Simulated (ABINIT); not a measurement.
# CsPbCl3 (Pm-3m): a self-consistent loop beyond G0W0, cycle by cycle, part 3 of 3

Wanted: G0W0 and self-consistent gaps of CsPbCl3 (Pm-3m), with the cost of the cycles.

ABINIT 10.8.3; PBE and many-body steps on it, plane waves. Known limits of the many-body steps: not at the basis limit; no spin-orbit coupling; coarse k mesh.

So far. Step 11 (QSGW, cycle 3): Against the cycle before, the gap moves by +0.101 eV.

### 14. QSGW, cycle 4

This step: QSGW on PBE, plane waves, norm-conserving pseudopotentials.

File run.abi:

```
acell 3*1.0 Angstrom
rprim 
  5.605000000000 0.000000000000 0.000000000000
  0.000000000000 5.605000000000 0.000000000000
  0.000000000000 0.000000000000 5.605000000000
ntypat 3
znucl 55 82 17
natom 5
typat 1 2 3 3 3
xred 
  0.000000000000 0.000000000000 0.000000000000
  0.500000000000 0.500000000000 0.500000000000
  0.500000000000 0.500000000000 0.000000000000
  0.000000000000 0.500000000000 0.500000000000
  0.500000000000 0.000000000000 0.500000000000
pp_dirpath "pseudos"
pseudos "Cs.upf, Pb.upf, Cl.upf"
ecut 32
ngkpt 2 2 2
nshiftk 1
shiftk 0 0 0
kptopt 1
chksymbreak 0
istwfk *1
occopt 1
irdwfk 1
optdriver 4
nband 158
gwcalctyp 28
ecutsigx 32
symsigma 0
nkptgw 4
kptgw 
  0.0000000000 0.0000000000 0.0000000000
  0.5000000000 0.0000000000 0.0000000000
  0.5000000000 0.5000000000 0.0000000000
  0.5000000000 0.5000000000 0.5000000000
bdgw 
  14 63
  14 63
  14 63
  14 63
ecuteps 4
irdscr 1
ppmodel 1
irdqps 1
rhoqpmix 0.3
indata_prefix "in"
outdata_prefix "out"
tmpdata_prefix "tmp"
```

Launch:

```
> OMP_NUM_THREADS=1 mpirun -n 8 abinit run.abi > log
```

Numbers of over 12 decimals in the logs are rounded to 6 here.

Log:

```text
.Version 10.8.3 of ABINIT. v10.8.2 released Aug 2026.

 Symmetries : space group Pm -3 m (#221); Bravais cP (primitive cubic)
[... echo of the input left out ...]
== DATASET  1 ==================================================================
-   mpi_nproc: 8, omp_nthreads: 1 (-1 if OMP is not activated)

--- !DatasetInfo
iteration_state: {dtset: 1, }
dimensions: {natom: 5, nkpt: 4, mband: 158, nsppol: 1, nspinor: 1, nspden: 1, mpw: 10280, }
cutoff_energies: {ecut:  32.0, pawecutdg:  -1.0, }
[...]
.  kptgw no:  2; Maximum DeltaE = (   0.015   0.005) for band index:  4
.  kptgw no:  3; Maximum DeltaE = (   0.016  -0.003) for band index:  4
.  kptgw no:  4; Maximum DeltaE = (   0.018  -0.003) for band index:  1

== END DATASET(S) ==============================================================
================================================================================

 -outvars: echo values of variables after computation  --------
           etotal      0.0000000000E+00
            nband         158
             nkpt           4
          spgroup         221
 [... the other variables as echoed above ...]

 Calculation completed.
```

Elapsed: 6.9 min, on 8 MPI ranks of Arm Neoverse N1, shared host; peak memory 7 GiB.

Numbers from this step:

```yaml
quasiparticle_gap_on_the_mesh: 3.814 eV
gap_of_the_density_functional_on_the_mesh: 1.932 eV
k_of_the_valence_top: 0.5, 0.5, 0.5
k_of_the_conduction_bottom: 0.5, 0.5, 0.5
least_direct_quasiparticle_gap_on_the_computed_points: 3.814 eV
```

Against the cycle before, the gap moves by +0.020 eV.

### 15. Screening, 2×2×2 mesh, 158 bands, screening to 108.8 eV

This step: RPA screening on PBE, plane waves, norm-conserving pseudopotentials.

Edit run.abi of step 14 so:

```diff
@@ -26,23 +26,13 @@
 irdwfk 1
-optdriver 4
+optdriver 3
 nband 158
+ecuteps 4
+inclvkb 2
+awtr 1
+symchi 1
 gwcalctyp 28
-ecutsigx 32
-symsigma 0
-nkptgw 4
-kptgw 
-  0.0000000000 0.0000000000 0.0000000000
-  0.5000000000 0.0000000000 0.0000000000
-  0.5000000000 0.5000000000 0.0000000000
-  0.5000000000 0.5000000000 0.5000000000
-bdgw 
-  14 63
-  14 63
-  14 63
-  14 63
-ecuteps 4
-irdscr 1
-ppmodel 1
-irdqps 1
-rhoqpmix 0.3
+mbpt_sciss 2.126 eV
+nqptdm 1
+qptdm 
+  0 0 0
 indata_prefix "in"
```

Log:

```text
.Version 10.8.3 of ABINIT. v10.8.2 released Aug 2026.

 Symmetries : space group Pm -3 m (#221); Bravais cP (primitive cubic)
[... echo of the input left out ...]
== DATASET  1 ==================================================================
-   mpi_nproc: 8, omp_nthreads: 1 (-1 if OMP is not activated)

--- !DatasetInfo
iteration_state: {dtset: 1, }
dimensions: {natom: 5, nkpt: 4, mband: 158, nsppol: 1, nspinor: 1, nspden: 1, mpw: 10280, }
cutoff_energies: {ecut:  32.0, pawecutdg:  -1.0, }
[...]
[... chi0 elements left out ...]
 For q-point:  0.000010 0.000020 0.000030
  dielectric constant =   4.9722
  dielectric constant without local fields =   5.5471

  Average fulfillment of the sum rule on Im[epsilon] for q-point    1 :     66.59  [%]
[... wings left out ...]
== END DATASET(S) ==============================================================
================================================================================

 -outvars: echo values of variables after computation  --------
           etotal      0.0000000000E+00
            nband         158
             nkpt           4
          spgroup         221
 [... the other variables as echoed above ...]

 Calculation completed.
```

Wall time 43 s (8 MPI ranks); peak memory 3.1 GiB; 5.7 min of CPU time.

This step gave:

```
ε∞ with local fields, on this mesh, along the program's q direction : 4.972
the same without local fields                                       : 5.547
plasma frequency                                                    : 20.18 eV
plane waves in the screening matrix                                 : 461
```

This screening uses the functional's bands under a rigid shift, the mean opening of the cycle before.

### 16. Screening, 2×2×2 mesh, 158 bands, screening to 108.8 eV

This step: RPA screening on PBE from quasiparticle energies and orbitals, plane waves, norm-conserving pseudopotentials.

Edit run.abi of step 15 so:

```diff
@@ -32,7 +32,9 @@
 symchi 1
+irdqps 1
 gwcalctyp 28
-mbpt_sciss 2.126 eV
-nqptdm 1
+nqptdm 3
 qptdm 
-  0 0 0
+  0.5000000000 0.0000000000 0.0000000000
+  0.5000000000 0.5000000000 0.0000000000
+  0.5000000000 0.5000000000 0.5000000000
 indata_prefix "in"
```

File mrgscr.stdin:

```
2
merged
q0_SCR
out_SCR
1
```

Launch:

```
> OMP_NUM_THREADS=1 mpirun -n 8 abinit run.abi > log; mrgscr < mrgscr.stdin
```

Log:

```text
.Version 10.8.3 of ABINIT. v10.8.2 released Aug 2026.

 Symmetries : space group Pm -3 m (#221); Bravais cP (primitive cubic)
[... echo of the input left out ...]
== DATASET  1 ==================================================================
-   mpi_nproc: 8, omp_nthreads: 1 (-1 if OMP is not activated)

--- !DatasetInfo
iteration_state: {dtset: 1, }
dimensions: {natom: 5, nkpt: 4, mband: 158, nsppol: 1, nspinor: 1, nspden: 1, mpw: 10280, }
cutoff_energies: {ecut:  32.0, pawecutdg:  -1.0, }
[...]
q-point number  1        q = ( 0.500000, 0.000000, 0.000000) [r.l.u.]
--------------------------------------------------------------------------------
[... chi0 elements left out ...]
  Average fulfillment of the sum rule on Im[epsilon] for q-point    2 :     76.93  [%]

--------------------------------------------------------------------------------
  q-point number  2        q = ( 0.500000, 0.500000, 0.000000) [r.l.u.]
--------------------------------------------------------------------------------
[... chi0 elements left out ...]
  Average fulfillment of the sum rule on Im[epsilon] for q-point    3 :     74.43  [%]

 [... 1 further q-points ...]
```

Elapsed: 33 s, on 8 MPI ranks; peak memory 2.4 GiB; 4.4 min of CPU time.

This step gave:

```
plasma frequency                    : 20.18 eV
plane waves in the screening matrix : 461
```

This screening reads the quasiparticle levels of the cycle before.

### 17. QSGW, cycle 5

This step: QSGW on PBE, plane waves, norm-conserving pseudopotentials.

Edit run.abi of step 16 so:

```diff
@@ -26,12 +26,10 @@
 irdwfk 1
-optdriver 3
+optdriver 4
 nband 158
-ecuteps 4
-inclvkb 2
-awtr 1
-symchi 1
-irdqps 1
 gwcalctyp 28
-nqptdm 3
-qptdm 
+ecutsigx 32
+symsigma 0
+nkptgw 4
+kptgw 
+  0.0000000000 0.0000000000 0.0000000000
   0.5000000000 0.0000000000 0.0000000000
@@ -39,2 +37,12 @@
   0.5000000000 0.5000000000 0.5000000000
+bdgw 
+  14 63
+  14 63
+  14 63
+  14 63
+ecuteps 4
+irdscr 1
+ppmodel 1
+irdqps 1
+rhoqpmix 0.3
 indata_prefix "in"
```

Launch:

```
> OMP_NUM_THREADS=1 mpirun -n 8 abinit run.abi > log
```

Log:

```text
.Version 10.8.3 of ABINIT. v10.8.2 released Aug 2026.

 Symmetries : space group Pm -3 m (#221); Bravais cP (primitive cubic)
[... echo of the input left out ...]
== DATASET  1 ==================================================================
-   mpi_nproc: 8, omp_nthreads: 1 (-1 if OMP is not activated)

--- !DatasetInfo
iteration_state: {dtset: 1, }
dimensions: {natom: 5, nkpt: 4, mband: 158, nsppol: 1, nspinor: 1, nspden: 1, mpw: 10280, }
cutoff_energies: {ecut:  32.0, pawecutdg:  -1.0, }
[...]
.  kptgw no:  2; Maximum DeltaE = (   0.003  -0.007) for band index: 50
.  kptgw no:  3; Maximum DeltaE = (   0.003  -0.001) for band index:  4
.  kptgw no:  4; Maximum DeltaE = (   0.005  -0.003) for band index:  1

== END DATASET(S) ==============================================================
================================================================================

 -outvars: echo values of variables after computation  --------
           etotal      0.0000000000E+00
            nband         158
             nkpt           4
          spgroup         221
 [... the other variables as echoed above ...]

 Calculation completed.
```

Run time: 6.8 min. Hardware: 8 MPI ranks; peak memory 7 GiB; 54 min of CPU time.

This step gave:

```
quasiparticle gap on the mesh                         : 3.811 eV
gap of the density functional on the mesh             : 1.932 eV
k of the valence top                                  : 0.5, 0.5, 0.5
k of the conduction bottom                            : 0.5, 0.5, 0.5
least direct quasiparticle gap on the computed points : 3.811 eV
```

Against the cycle before, the gap moves by −0.003 eV.

### 18. Side by side

Times are wall times on 8 MPI ranks of Arm Neoverse N1, shared host, good to a factor of about two. A run's time includes the screening step that it read.

```csv
run,mesh,bands,screening cutoff (eV),DFT gap (eV),gap on the mesh (eV),direct (eV),ε∞ used,time
G0W0,2×2×2,158,108.8,1.932,3.169,3.169,7.22,94 s
"QSGW, cycle 1",2×2×2,158,108.8,1.932,3.407,3.407,7.22,8 min
"QSGW, cycle 2",2×2×2,158,108.8,1.932,3.693,3.693,5.26,8 min
"QSGW, cycle 3",2×2×2,158,108.8,1.932,3.794,3.794,5.05,7.9 min
"QSGW, cycle 4",2×2×2,158,108.8,1.932,3.814,3.814,4.99,8.2 min
"QSGW, cycle 5",2×2×2,158,108.8,1.932,3.811,3.811,4.97,8.1 min
```

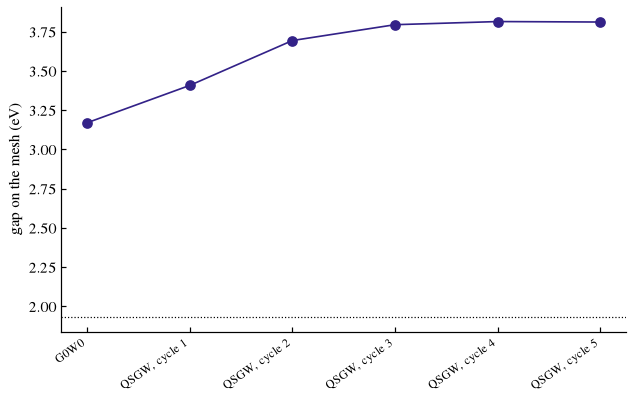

The gap through the cycles; the dotted line is the starting gap.

### 19. Results

```json
{
 "G0W0": "3.169 eV",
 "QSGW, cycle 1": "3.407 eV",
 "QSGW, cycle 2": "3.693 eV",
 "QSGW, cycle 3": "3.794 eV",
 "QSGW, cycle 4": "3.814 eV",
 "QSGW, cycle 5": "3.811 eV",
 "known limits": "not at the basis limit; no spin-orbit coupling; coarse k mesh"
}
```

What this shows: Only the bands that the input lists are updated; the others, empty or deep, keep the functional's energies or take a rigid shift. QSGW ends at 3.81 eV, +0.64 eV from G0W0, after 5 cycles that took 39 min beside the first screening; the last moved the gap by 0.003 eV. Bands and cutoff are finite, so the gap is not at the basis limit. The miss can reach some tenths of an eV and take either sign; the mesh is an error of its own. The 2×2×2 mesh is coarse for this cell, which bears on the long-range parts of exchange and screening. Where an edge is built on 6p states of lead, bismuth or thallium, scalar-relativistic gaps usually stand too wide, by a few tenths to over one eV. This is the ideal cubic cell; many perovskites, halides above all, are cubic only on average, and local tilts or off-centring can widen the gap. In the updated screening the q = 0 part is built from Kohn-Sham bands under a rigid shift, the other q from the quasiparticle levels. The many-body steps are scalar-relativistic: spin-orbit coupling is not in them.

[Paths, hosts, dates, memory and timing lines, banners, echoed tables and standing remarks are left out of the program output.]

[Logs are printed without paths, hosts, clocks, repeated set-up lines and the standing remarks that a program may print on its own settings, such as how far it seeks lower states.]

[Runs of the session that timed out or met a known fault of the program may be left out.]

[Hosts, paths, dates, database ids (printed as entryN), source tags and the programs' standing remarks are cut or masked in the printed files.]

[G0W0 gaps are taken among the corrected bands and points alone; a level outside them can change the order at an edge.]

[Where the unnamed code stands beside ABINIT at settings called matched, ABINIT's density can come from a denser mesh and the files from another edition; pairs whose starting gaps differed by over 0.03 eV were left out, so agreement reads better than it is.]
